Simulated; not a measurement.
Consider GaP.

The calculation's input:

```
crystal:
  lattice:
    - [0.0, 2.7525368112, 2.7525368112]
    - [2.7525368112, 0.0, 2.7525368112]
    - [2.7525368112, 2.7525368112, 0.0]
  atoms:
    - { symbol: Ga, position: [0.0, 0.0, 0.0] }
    - { symbol: P, position: [0.75, 0.75, 0.75] }
basis:
  ecutwfc: 420
kpoints:
  mp_grid: { grid: [8, 8, 8] }
hamiltonian:
  xc: pbe
scf:
  occupations: { method: gaussian, width: 0.05 }
output:
  forces: true
  stress: true
  eigenvalues: true
  write_density: true
  write_potential: true
  elf: true
  volumetric_format: npy
```

Run with:

```sh
dft run input.yaml --threads 1 --pin off --max-ram 2048MiB --backend cpu --events-out ev --progress --plain --runs-dir out
```

Below, planes, directions and counts refer to the conventional cell (a = 5.51 Å, b = 5.51 Å, c = 5.51 Å, α = 90.00°, β = 90.00°, γ = 90.00°).

Space group F-43m.

All numbers below come from an electronic-structure code, DFT PBE, scalar-relativistic, plane waves, PAW.

> Predict the valence pseudo-density and electron localisation function between the atoms.

Ga–P (2.38 Å): the density is about 0.53 e/Å³ at the midpoint; the ELF peaks at about 0.90 in the valence shell of P, 0.9 Å from its nucleus, and is about 0.75 at the midpoint.

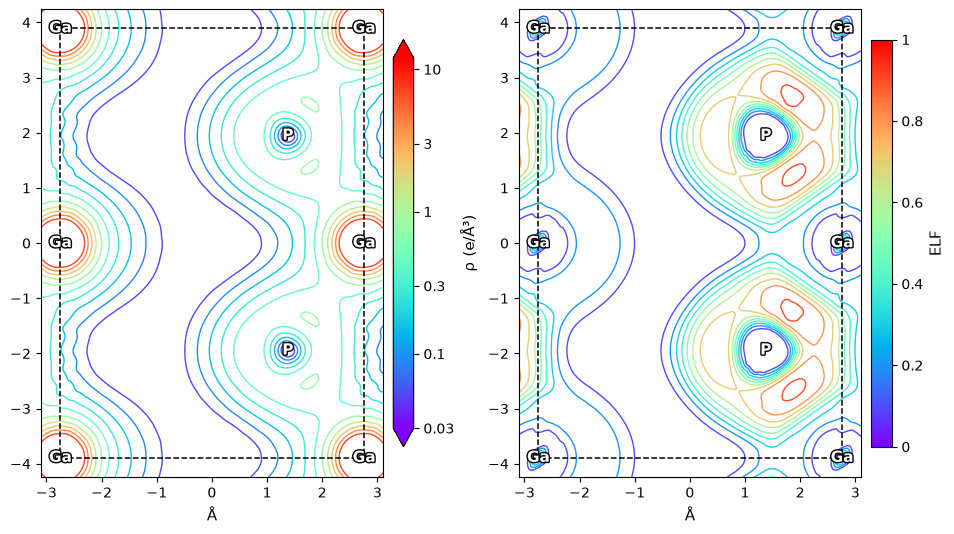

Computed valence pseudo-density and electron localisation function on the (110) plane of the conventional cell, in this order. 

The density is the valence pseudo-density of a PAW calculation; it isn't the true density close to the nuclei.

The PBE single point behind this (2 atoms in its input) took 4.7 s of wall time on one thread of Arm Neoverse N1, with a peak memory of 0.29 GiB. The host was shared, so the time is rough. The program was a development build.
